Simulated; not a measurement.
**Cu_Zr (−2) in a 96-atom cell of ZrO2 (P2_1/c)**

One charge state (−2) of a substitutional impurity in ZrO2 (P2_1/c), run in a cell of 96 host atoms with 1 Zr taken out and 1 Cu put in.

Calculated with an electronic-structure code; plane-wave PAW DFT, r2SCAN; relaxation and single points of a defect supercell at fixed charge in a uniform background.

### Step 1. Set-up

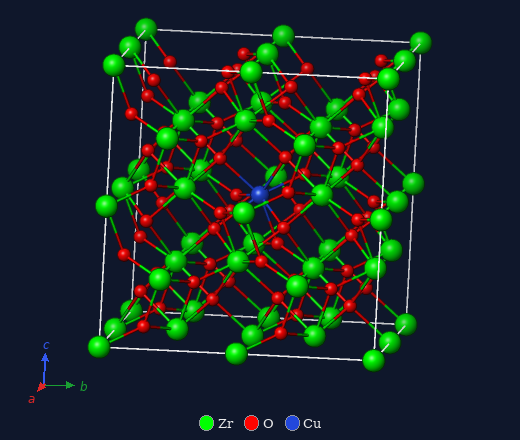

The starting structure, seen slightly off an axis (zirconium green, oxygen red, copper blue). Bonds to atoms that aren't drawn are left out. Some periodic images of atoms are drawn too.

The cell holds 96 atoms: 31 Zr, 64 O and 1 Cu. Its edges and angles: a = 10.304 Å, b = 10.454 Å, c = 10.658 Å, α = 90.0°, β = 99.4°, γ = 90.0°. It derives from ZrO2 (space group P2_1/c). Nearest the centre at fractional (0.638, 0.521, 0.605): Cu88 at 0.00 Å, O90 at 2.05 Å, O24 at 2.07 Å, O68 at 2.15 Å, O77 at 2.16 Å, O91 at 2.17 Å, O93 at 2.26 Å, O58 at 2.27 Å. The cell carries charge −2.

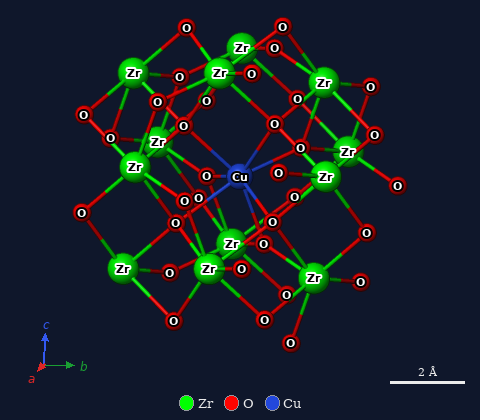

The atoms within 5 Å of the centre.

Screening for the image-charge correction: ε∞ = principal values (4.99, 5.46, 5.48), ε0 = principal values (17.55, 22.75, 24.92), computed on the host (DFPT, PBEsol, on the r2SCAN cell), and a cell off the functional's own equilibrium shifts the ionic part.

The cell's shortest repeat is 10.3 Å.

The run is spin-polarised, with the moment locked to 1 μB.

### Step 2. Geometry, r2SCAN

Each atom starts 0.05 Å or so off its site in a random direction. Forces are taken at one point at (¼, ¼, ¼). The cell holds 2 electrons more than the neutral one, with a uniform background that keeps it neutral on the whole. The electron count is odd, so at least one spin is unpaired; this run locks the moment at 1 μB.

Input file qm2_M1.relax/input.yaml:

```yaml
crystal:
  lattice:
    - [10.30448712, 0.0, 0.00352834]
    - [0.0, 10.45403705, 0.0]
    - [-1.74354127, 0.0, 10.51483505]
  atoms:
    - { symbol: Zr, position: [0.36192815, 0.47894413, 0.39512011] }
    - { symbol: Zr, position: [0.36192815, 0.27105587, 0.14512011] }
[... 7 atom lines left out ...]
    - { symbol: O, position: [0.22480158, 0.37131398, 0.48895345] }
    - { symbol: O, position: [0.4653976, 0.33315554, 0.32798761] }
[... 1 atom line left out ...]
    - { symbol: Zr, position: [0.36192815, 0.47894413, 0.89512011] }
    - { symbol: Zr, position: [0.36192815, 0.27105587, 0.64512011] }
[... 8 atom lines left out ...]
    - { symbol: O, position: [0.4653976, 0.33315554, 0.82798761] }
    - { symbol: O, position: [0.4653976, 0.41684446, 0.57798761] }
[... 4 atom lines left out ...]
    - { symbol: O, position: [0.0346024, 0.58315554, 0.42201239] }
[... 3 atom lines left out ...]
    - { symbol: O, position: [0.27519842, 0.62131398, 0.26104655] }
[... 1 atom line left out ...]
    - { symbol: O, position: [0.4653976, 0.83315554, 0.32798761] }
[... 2 atom lines left out ...]
    - { symbol: Zr, position: [0.36192815, 0.77105587, 0.64512011] }
[... 2 atom lines left out ...]
    - { symbol: O, position: [0.0346024, 0.58315554, 0.92201239] }
    - { symbol: O, position: [0.0346024, 0.66684446, 0.67201239] }
    - { symbol: O, position: [0.27519842, 0.62868602, 0.51104655] }
[... 1 atom line left out ...]
    - { symbol: O, position: [0.27519842, 0.62131398, 0.76104655] }
[... 1 atom line left out ...]
    - { symbol: O, position: [0.4653976, 0.83315554, 0.82798761] }
    - { symbol: O, position: [0.4653976, 0.91684446, 0.57798761] }
    - { symbol: Zr, position: [0.86192815, 0.47894413, 0.39512011] }
[... 1 atom line left out ...]
    - { symbol: Zr, position: [0.63807185, 0.22894413, 0.35487989] }
[... 4 atom lines left out ...]
    - { symbol: O, position: [0.72480158, 0.37868602, 0.23895345] }
[... 1 atom line left out ...]
    - { symbol: O, position: [0.72480158, 0.37131398, 0.48895345] }
[... 2 atom lines left out ...]
    - { symbol: Zr, position: [0.86192815, 0.47894413, 0.89512011] }
    - { symbol: Zr, position: [0.86192815, 0.27105587, 0.64512011] }
    - { symbol: Zr, position: [0.63807185, 0.22894413, 0.85487989] }
[... 2 atom lines left out ...]
    - { symbol: O, position: [0.5346024, 0.16684446, 0.67201239] }
    - { symbol: O, position: [0.77519842, 0.12868602, 0.51104655] }
    - { symbol: O, position: [0.72480158, 0.37868602, 0.73895345] }
    - { symbol: O, position: [0.77519842, 0.12131398, 0.76104655] }
    - { symbol: O, position: [0.72480158, 0.37131398, 0.98895345] }
    - { symbol: O, position: [0.9653976, 0.33315554, 0.82798761] }
    - { symbol: O, position: [0.9653976, 0.41684446, 0.57798761] }
[... 2 atom lines left out ...]
    - { symbol: Zr, position: [0.63807185, 0.72894413, 0.35487989] }
[... 1 atom line left out ...]
    - { symbol: O, position: [0.5346024, 0.58315554, 0.42201239] }
    - { symbol: O, position: [0.5346024, 0.66684446, 0.17201239] }
    - { symbol: O, position: [0.77519842, 0.62868602, 0.01104655] }
[... 1 atom line left out ...]
    - { symbol: O, position: [0.77519842, 0.62131398, 0.26104655] }
    - { symbol: O, position: [0.72480158, 0.87131398, 0.48895345] }
[... 3 atom lines left out ...]
    - { symbol: Zr, position: [0.86192815, 0.77105587, 0.64512011] }
    - { symbol: Zr, position: [0.63807185, 0.72894413, 0.85487989] }
    - { symbol: Cu, position: [0.63807185, 0.52105587, 0.60487989], spin: 1.0 }
    - { symbol: O, position: [0.5346024, 0.58315554, 0.92201239] }
    - { symbol: O, position: [0.5346024, 0.66684446, 0.67201239] }
    - { symbol: O, position: [0.77519842, 0.62868602, 0.51104655] }
    - { symbol: O, position: [0.72480158, 0.87868602, 0.73895345] }
    - { symbol: O, position: [0.77519842, 0.62131398, 0.76104655] }
[... 2 atom lines left out ...]
    - { symbol: O, position: [0.9653976, 0.91684446, 0.57798761] }
  host:
    repeats: [2, 2, 2]
    atoms:
      - { symbol: Zr, position: [0.7238563, 0.95788826, 0.79024022] }
      - { symbol: Zr, position: [0.7238563, 0.54211174, 0.29024022] }
      # ... 10 more atoms of the perfect host
total_charge: -2
basis:
  ecutwfc: 500
  xc_grid: 2
hamiltonian:
  xc: r2scan
  pseudopotentials: { kind: paw, paw: { folder: soft_1 } }
kpoints:
  mp_grid: { grid: [1, 1, 1], shift: [0.25, 0.25, 0.25] }
magnetization:
  spin_polarized: true
  initial_magnetization: 1
  spin_locking: { lock_magnetization: hard }
scf:
  occupations: { method: fixed }
  max_iter: 60
output:
  forces: true
  charged_corrections:
    epsilon: [[5.41, 0.0, 0.17], [0.0, 5.46, 0.0], [0.17, 0.0, 5.06]]
    static_epsilon: [[24.57, 0.0, 1.56], [0.0, 22.75, 0.0], [1.56, 0.0, 17.9]]
    defect_position: [0.638072, 0.521056, 0.60488]
relax:
  f_tol: 0.02
  max_steps: 80
  random_displacement: { amplitude: 0.05, seed: 8532 }
checkpoint:
  write: "../qm2_M1.relax.run"
  compress: false
  write_wavefunctions: true
  write_every: 100000
```

Launch:

```console
> dft run input.yaml --threads 5 --pin off --max-ram 37683MiB --backend cuda --events-out ev --progress --plain --runs-dir out
```

Numbers of over 12 decimals in the logs are rounded to 6 here.

Log:

```text
[... repeated set-up lines and file paths are left out, and long positions are rounded to six places ...]
Warning: This run holds its total moment fixed (magnetization.spin_locking.lock_magnetization: hard) and mixes its density by anderson or broyden (scf.mixing.algorithm, typed or taken by auto). [...]
Engine: dft, x86_64-unknown-linux-gnu
Pseudopotentials: kind: paw
Pseudopotential: Zr, paw, valence charge 12, recommended cutoff 500 eV (meta_gga), soft_1/Zr.paw
Pseudopotential: O, paw, valence charge 6, recommended cutoff 500 eV (meta_gga), soft_1/O.paw
Pseudopotential: Cu, paw, valence charge 19, recommended cutoff 500 eV (meta_gga), soft_1/Cu.paw
Functional definition: r2SCAN
  parameter k0 = 0.174
  parameter k1 = 0.065
  parameter a1 = 4.9479
  exchange = r2scan_x(k0 = k0, k1 = k1, a1 = a1)
  correlation = r2scan_c
device memory: the entry about to start is reckoned to put 9.9 GiB on a device that reports 54.2 GiB free
GPU FFT provider: cuFFT
GPU libraries: cuBLAS 13.8.2, cuFFT 12.4.0, cuSOLVER 12.3.4
Crystal: 96 atoms, lattice volume = 1132.759 Å³
Basis set: ecut = 500 eV, 28759 PW (Γ), exchange–correlation on 160×160×160 points (8 copies of the dense FFT grid, shifted against one another)
Bands: 485, of which v1, the nominal top of the filled ones, is band 389 counted from 1 (388 counted from 0)
Symmetry: 1 space group operations
k-points: 1
Non-local potential: Zr, projectors of the file, l = 0: 3, l = 1: 2, l = 2: 2, l = 3: 1
Non-local potential: O, projectors of the file, l = 0: 2, l = 1: 2, l = 2: 1
Non-local potential: Cu, projectors of the file, l = 0: 3, l = 1: 2, l = 2: 3, l = 3: 1
PAW form: soft (Blöchl's): semilocal exchange-correlation on the pseudo side does not see the compensation charge
PAW frozen core: Zr, regenerated for the run's functional (the file was generated under x = pbe(κ = 0.804, μ = 0.219515), c = pbe(β = 0.066725))
PAW frozen core: O, regenerated for the run's functional (the file was generated under x = pbe(κ = 0.804, μ = 0.219515), c = pbe(β = 0.066725))
PAW frozen core: Cu, regenerated for the run's functional (the file was generated under x = pbe(κ = 0.804, μ = 0.219515), c = pbe(β = 0.066725))
PAW one-centre angular grid: Zr, 590 points (default); XC on 160 Gauss nodes
PAW one-centre angular grid: O, 302 points (default); XC on 160 Gauss nodes
PAW one-centre angular grid: Cu, 590 points (default); XC on 160 Gauss nodes
Initial density: superposition of atomic densities (chi_scale 0.1, normalization cell, long waves kept (reshape's long-wave potential 0.20 eV rms))
Starting moments: Σ|m| = 1 μB on 1 of 96 sites
Initial wavefunctions: pseudopotential atomic-orbital guess
GPU buffer pool allocated for 512000 grid points (all kernels)
GPU transforms: local potential: pruned to the plane-wave sphere, on 75×80×80; band sums: pruned to the plane-wave sphere, on 80×80×80
Functional: x = r2scan, c = r2scan; τ floored in thin density (d = 2e-4 eV/Å³)
SCF iter   1: F=—  HF=-173218.233474 eV  |F-HF|=—  |Δ(HF+E_count)|=         —  Δρ=3.15e-2 (↑3.04e-2 ↓3.15e-2)  dr2=4.24e1  dr2_τ=2.05e0  dr2_m=2.37e-1  M=1.000 μB ∫|m|=1.109 μB  β_m=1.20  ethr=3.10e-3  ⟨swp⟩=5.0  Hψ=2690  notcnv=0  defer=186
preconditioner: auto → Resta (q_TF=auto, 2.562 Å⁻¹)  ε∞=5.3  [insulator: Δε(μ)=0.137 eV  Ē_g=12.133 eV  n_scr=316 (ndim 8)  ℏωp=25.2 eV  f_vac=0.000  ε∞_Penn≈5.3]
spin=Collinear: Resta preconditioning applied to the charge; magnetization (m = ρ↑ − ρ↓) channel mixes plain (no charge-response kernel on spin).
SCF iter   2: F=—  HF=-173219.813983 eV  |F-HF|=—  |Δ(HF+E_count)|=    1.58e0  Δρ=2.18e-2 (↑2.18e-2 ↓2.14e-2)  dr2=1.88e1  dr2_τ=2.52e-1  dr2_m=2.43e-2  M=1.000 μB ∫|m|=1.116 μB  β_m=1.20  ethr=3.10e-3  ⟨swp⟩=2.0  Hψ=1822  notcnv=0  defer=186  κ⁻¹=1.0e0(r=1)
SCF iter   3: F=—  HF=-173223.150392 eV  |F-HF|=—  |Δ(HF+E_count)|=    3.34e0  Δρ=1.34e-2 (↑1.30e-2 ↓1.34e-2)  dr2=6.05e0  dr2_τ=8.97e-2  dr2_m=2.10e-2  M=1.000 μB ∫|m|=1.123 μB  β_m=1.20  ethr=2.42e-3  ⟨swp⟩=2.0  Hψ=1820  notcnv=0  defer=188  κ⁻¹=1.6e-1(r=2)
SCF iter   4: F=—  HF=-173223.921150 eV  |F-HF|=—  |Δ(HF+E_count)|=   7.71e-1  Δρ=6.17e-3 (↑6.17e-3 ↓6.13e-3)  dr2=1.33e0  dr2_τ=2.02e-2  dr2_m=8.76e-3  M=1.000 μB ∫|m|=1.112 μB  β_m=1.20  ethr=7.78e-4  ⟨swp⟩=3.0  Hψ=1570  notcnv=0  defer=189  κ⁻¹=3.8e-2(r=3)
SCF iter   5: F=—  HF=-173223.884575 eV  |F-HF|=—  |Δ(HF+E_count)|=   3.66e-2  Δρ=2.20e-3 (↑2.20e-3 ↓2.00e-3)  dr2=1.62e-1  dr2_τ=2.53e-3  dr2_m=1.33e-3  M=1.000 μB ∫|m|=1.101 μB  β_m=1.20  ethr=1.71e-4  ⟨swp⟩=2.0  Hψ=1819  notcnv=0  defer=189  κ⁻¹=7.5e-3(r=4)
SCF iter   6: F=—  HF=-173223.928015 eV  |F-HF|=—  |Δ(HF+E_count)|=   4.34e-2  Δρ=1.57e-3 (↑1.54e-3 ↓1.57e-3)  dr2=8.14e-2  dr2_τ=1.28e-3  dr2_m=5.90e-5  M=1.000 μB ∫|m|=1.107 μB  β_m=1.20  ethr=2.08e-5  ⟨swp⟩=2.0  Hψ=1570  notcnv=0  defer=189  κ⁻¹=8.4e-4(r=5)
SCF iter   7: F=—  HF=-173223.967500 eV  |F-HF|=—  |Δ(HF+E_count)|=   3.95e-2  Δρ=4.63e-4 (↑4.28e-4 ↓4.63e-4)  dr2=7.43e-3  dr2_τ=1.18e-4  dr2_m=1.58e-4  M=1.000 μB ∫|m|=1.111 μB  β_m=1.20  ethr=1.05e-5  ⟨swp⟩=2.5  Hψ=1571  notcnv=0  defer=189  κ⁻¹=1.3e-4(r=6)
SCF iter   8: F=—  HF=-173223.965548 eV  |F-HF|=—  |Δ(HF+E_count)|=   1.95e-3  Δρ=2.70e-4 (↑2.67e-4 ↓2.70e-4)  dr2=2.05e-3  dr2_τ=4.41e-5  dr2_m=1.96e-5  M=1.000 μB ∫|m|=1.110 μB  β_m=1.20  ethr=9.57e-7  ⟨swp⟩=2.0  Hψ=1748  notcnv=0  defer=189  κ⁻¹=5.6e-5(r=7)
SCF iter   9: F=—  HF=-173223.967118 eV  |F-HF|=—  |Δ(HF+E_count)|=   1.57e-3  Δρ=2.32e-4 (↑1.67e-4 ↓2.32e-4)  dr2=7.91e-4  dr2_τ=1.43e-5  dr2_m=2.83e-5  M=1.000 μB ∫|m|=1.110 μB  β_m=1.20  ethr=2.64e-7  ⟨swp⟩=2.0  Hψ=1567  notcnv=0  defer=189  κ⁻¹=2.5e-5(r=8)
SCF iter  10: F=—  HF=-173223.967908 eV  |F-HF|=—  |Δ(HF+E_count)|=   7.90e-4  Δρ=1.62e-4 (↑1.21e-4 ↓1.62e-4)  dr2=5.00e-4  dr2_τ=4.23e-6  dr2_m=6.59e-6  M=1.000 μB ∫|m|=1.109 μB  β_m=1.20  ethr=1.02e-7  ⟨swp⟩=2.0  Hψ=1567  notcnv=0  defer=189  κ⁻¹=4.2e-6(r=8)
SCF iter  11: F=—  HF=-173223.968133 eV  |F-HF|=—  |Δ(HF+E_count)|=   2.25e-4  Δρ=4.90e-5 (↑3.83e-5 ↓4.90e-5)  dr2=7.76e-5  dr2_τ=4.89e-7  dr2_m=8.01e-7  M=1.000 μB ∫|m|=1.109 μB  β_m=1.20  ethr=6.44e-8  ⟨swp⟩=2.0  Hψ=1567  notcnv=0  defer=189  κ⁻¹=2.0e-6(r=8)
SCF iter  12: F=-173223.968110 eV  HF=-173223.968100 eV  |F-HF|=1.00e-5  |Δ(HF+E_count)|=   3.31e-5  Δρ=1.82e-5 (↑1.58e-5 ↓1.82e-5)  dr2=8.63e-6  dr2_τ=1.06e-7  dr2_m=9.45e-8  M=1.000 μB ∫|m|=1.109 μB  ethr=1.29e-9  ⟨swp⟩=2.0  Hψ=3321  notcnv=0
SCF 1 converged in 12 iterations: F = -173223.968110 eV  dr2 = 8.63e-6
[...]
relax step   4: F+E_penalty+E_count = -173227.06884484 eV  Δ(F+E_penalty+E_count) = -6.297e-2 eV  max|allowed force component| = 7.801e-1 eV/Å  Δτ_max = 0.1414 Å  (8 SCF iters, dr2 threshold 5.98e-5 eV, accepted)
relax step   5: F+E_penalty+E_count = -173227.16948111 eV  Δ(F+E_penalty+E_count) = -1.006e-1 eV  max|allowed force component| = 1.142e-1 eV/Å  Δτ_max = 0.0920 Å  (6 SCF iters, dr2 threshold 1.00e-4 eV, accepted)
relax step   6: F+E_penalty+E_count = -173227.17611064 eV  Δ(F+E_penalty+E_count) = -6.630e-3 eV  max|allowed force component| = 6.722e-2 eV/Å  Δτ_max = 0.0105 Å  (7 SCF iters, dr2 threshold 8.15e-7 eV, accepted)
relax step   7: F+E_penalty+E_count = -173227.17912398 eV  Δ(F+E_penalty+E_count) = -3.013e-3 eV  max|allowed force component| = 5.186e-2 eV/Å  Δτ_max = 0.0164 Å  (9 SCF iters, accepted)
relax step   8: F+E_penalty+E_count = -173227.17955367 eV  Δ(F+E_penalty+E_count) = -4.297e-4 eV  max|allowed force component| = 1.198e-2 eV/Å  Δτ_max = 0.0082 Å  (7 SCF iters, dr2 threshold 9.32e-7 eV, accepted)
iter 1 solved again at ethr=1.20e-11 eV; its pass at ethr=3.10e-3 eV (dr2=9.29e-8 eV) is discarded
SCF iter   1: F=—  HF=-173227.179554 eV  |F-HF|=—  |Δ(HF+E_count)|=         —  Δρ=2.41e-6 (↑2.26e-6 ↓2.41e-6)  dr2=9.25e-8  dr2_τ=2.02e-9  dr2_m=2.31e-9  M=1.000 μB ∫|m|=1.109 μB  β_m=1.20  ethr=1.20e-11  ⟨swp⟩=2.0  Hψ=3135  notcnv=0  defer=184
SCF iter   2: F=-173227.179554 eV  HF=-173227.179554 eV  |F-HF|=6.32e-8  |Δ(HF+E_count)|=   5.48e-8  Δρ=1.71e-6 (↑1.69e-6 ↓1.71e-6)  dr2=5.41e-8  dr2_τ=9.57e-10  dr2_m=1.53e-10  M=1.000 μB ∫|m|=1.109 μB  ethr=1.19e-11  ⟨swp⟩=3.0  Hψ=2532  notcnv=0
SCF 9 converged in 2 iterations: F = -173227.179554 eV  dr2 = 5.41e-8
relax step   9: F+E_penalty+E_count = -173227.17955368 eV  Δ(F+E_penalty+E_count) = -1.557e-8 eV  max|allowed force component| = 1.196e-2 eV/Å  Δτ_max = 0.0000 Å  (2 SCF iters, accepted)
NSCF: frozen V_eff on 1 k-points
the band table was solved once a step of the walk had ended and its energy, with any forces and stress, was formed, with the checks that follow a solve (4805 applications of the Hamiltonian). They found nothing against the state; [...]
iter 1 solved again at ethr=7.01e-12 eV; its pass at ethr=3.10e-3 eV (dr2=5.45e-8 eV) is discarded
SCF iter   1: F=—  HF=-173227.179554 eV  |F-HF|=—  |Δ(HF+E_count)|=         —  Δρ=1.71e-6 (↑1.69e-6 ↓1.71e-6)  dr2=5.41e-8  dr2_τ=9.57e-10  dr2_m=1.53e-10  M=1.000 μB ∫|m|=1.109 μB  β_m=1.20  ethr=7.01e-12  ⟨swp⟩=2.0  Hψ=3469  notcnv=0
SCF iter   2: F=-173227.179554 eV  HF=-173227.179554 eV  |F-HF|=3.92e-8  |Δ(HF+E_count)|=   2.99e-8  Δρ=1.30e-6 (↑1.26e-6 ↓1.30e-6)  dr2=3.31e-8  dr2_τ=5.61e-10  dr2_m=4.15e-11  M=1.000 μB ∫|m|=1.109 μB  ethr=6.97e-12  ⟨swp⟩=3.0  Hψ=2144  notcnv=0
SCF 10 converged in 2 iterations: F = -173227.179554 eV  dr2 = 3.31e-8
NSCF: frozen V_eff on 1 k-points
the band table was solved once a step of the walk had ended and its energy, with any forces and stress, was formed, with the checks that follow a solve (3562 applications of the Hamiltonian). They found nothing against the state; [...]
SCF converged after 2 iterations
Stability not checked: this state was not tested for a lower state beside it, because the mixer in use, unlike msr1, does not test its closes by its own steps (another_mixer; see scf.mixing.algorithm and scf.lower_state_search)
Magnetization: 1.0000 μB (389.0000 up, 388.0000 down)
Absolute magnetization: 1.1044 μB (∫|ρ↑−ρ↓|, with the PAW one-centre terms)
Spin contamination: 0.0019 ħ² per cell (⟨S²⟩ above its minimum at these occupations)
Per-site moments (μB) at R_I (Å): [(-0.00147066, 0.828024), (-2.5536446081630707e-5, 0.846053), (9.11212740837355e-5, 0.847693), [... 93 left out ...]
Free energy (F): -173227.179554 eV
Harris-Foulkes:  -173227.179554 eV  (|F-HF|=3.92e-8)
Internal energy: -173227.179554 eV  (E = F + TS)
E sigma→0 (E₀):  -173227.179554 eV
Fermi energy:    11.198024 (↑ 10.660635, ↓ 11.198024) eV
--- Per-component energies (eV) ---
  E_band       = -4073.659658
  E_kinetic    = 21008.745498
  E_local      = -45560.708913  (includes V_loc(G=0)·N_el)
  E_nonlocal   = 6430.387161
  E_hartree    = 16435.091930
  E_xc         = -9315.325953
  E_vxc        = -13025.152010  (∫ρ·V_xc dr)
  E_paw        = -104769.225114  (= ΣΔE_a)
  E_vpaw       = -6593.659981  (= ΣTr[D̂ρ^β])
  E_aug_tail   = 0.017456  (compensation charges beyond the density's cutoff)
  E_vtau       = 796.528174  (kinetic-family band-sum trace: ∫τ·v_τ [+ j·A + Jᵃ·Aᵃ] dr)
  E_ewald      = -57448.709284
  E_core_change = -7.452335  (= ΣΔE_core)
  E_smearing   = -0.000000  (= −TS)
  E_closure    = 0.000000  (closes the sum)
  E_deformation_potential = -39.815685  (in the stress; not in F)
  Σ components = -173227.179554   (vs F -173227.179554, Δ=0.00e0)
--- Forces (eV/Å), atoms counted from 1 ---
  atom   1  Zr     0.00433063     0.00809287     0.00408034
  atom   2  Zr     0.00120710    -0.00543067    -0.00306681
  [... 21 atoms left out ...]
  atom  24  O     -0.00499641    -0.00569264     0.00576627
  [... 33 atoms left out ...]
  atom  58  O      0.00202019    -0.00126342     0.00149931
  [... 9 atoms left out ...]
  atom  68  O      0.00434176     0.00110936     0.00306714
  [... 8 atoms left out ...]
  atom  77  O     -0.00734357     0.00381480    -0.00860045
  [... 9 atoms left out ...]
  atom  87  Zr    -0.00545980     0.00156239    -0.00902764
  atom  88  Cu    -0.00377011     0.01194966    -0.00559551
  [... 1 atom left out ...]
  atom  90  O      0.00919550    -0.00700204    -0.00374865
  atom  91  O     -0.00164632    -0.00438469    -0.00310658
  [... 1 atom left out ...]
  atom  93  O      0.00088452    -0.00090530     0.00131290
  [... 3 atoms left out ...]
  max |Σ_I F_I| component: 1.31e-3 eV/Å
--- Charged-cell corrections in eV (Makov–Payne, q = -2.000 e, ε = [[24.570, 0.000, 1.560], [0.000, 22.750, 0.000], [1.560, 0.000, 17.900]]) ---
  F (periodic)     = -173227.179554  (uncorrected; the corrections below are reported, never added to it)
  E_corr1          = +0.361692  (monopole, q²α_M/2ε̄L, of the cell on which ε is isotropic)
  F Makov-Payne    = -173226.817862  (F + E_corr1; no measured alignment; for a localised charge, not one spread in a band: unchecked)
  no potential alignment in this run, which stands beside a crystal: run the host's input off dft write-host-input, and read the two finished runs by dft place-levels (neither reads a slab, a wire or a sheet, whose cell leaves a vacuum)
--- Band table (eV) ---
  k-point 0 ↑: bands = ["-105.4032", "-62.2697", "-60.7979", "-60.5397", [... 477 left out ...] "17.3880", "17.4223", "17.4922", "17.5056"]
  k-point 0 ↓: bands = ["-104.0864", "-60.0438", "-59.9344", "-59.8662", [... 477 left out ...] "17.3895", "17.4441", "17.4956", "17.5077"]
--- Relaxed structure (9 steps of the walk, 9 accepted, 0 SCFs on fresh bases) ---
  F+E_penalty+E_count = -173227.17955368 eV   max|allowed force component| = 1.196e-2 eV/Å
  atoms:
    - { symbol: Zr, position: [0.362979, 0.478387, 0.395372] }
    - { symbol: Zr, position: [0.362241, 0.270908, 0.145695] }
    [... 21 atoms left out ...]
    - { symbol: O, position: [0.463208, 0.419342, 0.577550] }
    [... 33 atoms left out ...]
    - { symbol: O, position: [0.729451, 0.361690, 0.486721] }
    [... 9 atoms left out ...]
    - { symbol: O, position: [0.729895, 0.377390, 0.744997] }
    [... 8 atoms left out ...]
    - { symbol: O, position: [0.528586, 0.581868, 0.406806] }
    [... 9 atoms left out ...]
    - { symbol: Zr, position: [0.638402, 0.723952, 0.851502] }
    - { symbol: Cu, position: [0.622982, 0.515800, 0.583544] }
    [... 1 atom left out ...]
    - { symbol: O, position: [0.538657, 0.671751, 0.672237] }
    - { symbol: O, position: [0.769570, 0.622512, 0.515421] }
    [... 1 atom left out ...]
    - { symbol: O, position: [0.791117, 0.633322, 0.776922] }
    [... 3 atoms left out ...]
```

Run time: 23 s. Hardware: 1 × NVIDIA H100 80GB HBM3 with 5 threads of AMD EPYC 7R13 (Zen 3), shared host; peak memory 3.2 GiB.

(Continued in part 2 of 2.)

[Logs are printed without paths, hosts, clocks, repeated set-up lines and the standing remarks that a program may print on its own settings, such as how far it seeks lower states.]

[Hosts, paths, dates, database ids (printed as entryN), source tags and the programs' standing remarks are cut or masked in the printed files.]

[A defect's name tells the site on which it was built; relaxed atoms can leave that site.]

[For some hosts the program warned that the k-mesh of the response run may be too coarse for force constants and the static dielectric constant; such warnings are not shown here.]
